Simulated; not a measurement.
## Bi (R-3m, 2 atoms in the cell): optical mode 1 Eg against strain, fitted and tested on a withheld row

The database entry behind the starting cell lists a temperature near 78 K, so it need not match the best structure at ambient conditions.

System: Bi (R-3m, 2 atoms in the cell), 2 Bi in the cell. From the study “Bi (R-3m, 2 atoms in the cell): modes against uniaxial strain along c”.

Method: DFT PBEsol, scalar-relativistic, plane waves, PAW; PAW set soft_1. Settings shared by all rows: cutoff 420 eV, 12×12×12 k-mesh. These are harmonic frequencies at zero temperature: anharmonic shifts, linewidths and thermal expansion are left out. Spin-orbit coupling is left out, which can matter for the heavy elements here. The PAW files were made for PBE; the program adapts parts of them to the functional of the run, but their partial waves stay those of PBE, an approximation that was not tested in this session. Only the zone centre was solved, so an instability at another wavevector cannot show here.

Optical modes are counted from below at rest and tracked from member to member by their patterns, and modes that stay within 0.3 cm⁻¹ of each other stand once; labels, where given, are those at rest; the edges not held and the atoms are relaxed in each cell; all runs use 12×12×12 k points and Methfessel-Paxton smearing of 0.2 eV.

Results; the value marked ? is withheld:

```
strain (%)  optical mode 1 Eg (cm⁻¹)
        -4                     48.93
        -3                     53.76
        -2                     57.92
        -1                     61.74
         0                     65.25
         1                     68.39
         2                         ?
         3                     74.21
         4                     77.01
```

Choose a law, fit it, and give the withheld optical mode 1 Eg (strain = 2 %).

**Law.** A mode that keeps its pattern shifts smoothly with strain, linearly at first; a cubic holds the slope and its change. In symbols, ω = c0 + c1 x + c2 x² + c3 x³, x in %, with optical mode 1 Eg in cm⁻¹.

**Fit.** Least squares on 8 rows gives c0 = 65.2196, c1 = 3.3012, c2 = -0.14002 and c3 = 0.012906.

```csv
strain (%),computed,fit,computed − fit
-4,48.93,48.948,-0.018
-3,53.76,53.707,0.053
-2,57.92,57.954,-0.034
-1,61.74,61.765,-0.025
0,65.25,65.220,0.030
1,68.39,68.394,-0.004
3,74.21,74.211,-0.001
4,77.01,77.010,0.000
```

At zero strain the mode shifts by 3.3 cm⁻¹, or 5.06 %, for each percent of strain.

**Prediction.** At strain = 2 % the law predicts 71.365 cm⁻¹. The computed value is 71.35 cm⁻¹, 0.015 below the prediction (under 0.1 % of it). The row lies between fitted rows, so this is an interpolation. The miss is smaller than the rms residual of the fit, 0.027.

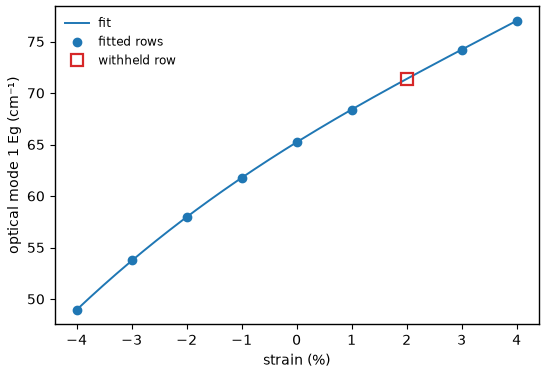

The rows, the fitted law and the withheld row.

Wall times in the study that this comes from, which may hold more runs than are used here (PBEsol, Bi, 2 atoms, k-mesh 12×12×12, cutoff 420 eV), all on 4 threads of Arm Neoverse V1, shared host:

| run | runs | wall time |
| --- | --- | --- |
| cell relaxation | 10 | 13 to 43 s each |
| DFPT phonons | 9 | 42 to 48 s each |

[Logs are printed without paths, hosts, clocks, repeated set-up lines and the standing remarks that a program may print on its own settings, such as how far it seeks lower states.]

[Hosts, paths, dates, database ids (printed as entryN), source tags and the programs' standing remarks are cut or masked in the printed files.]
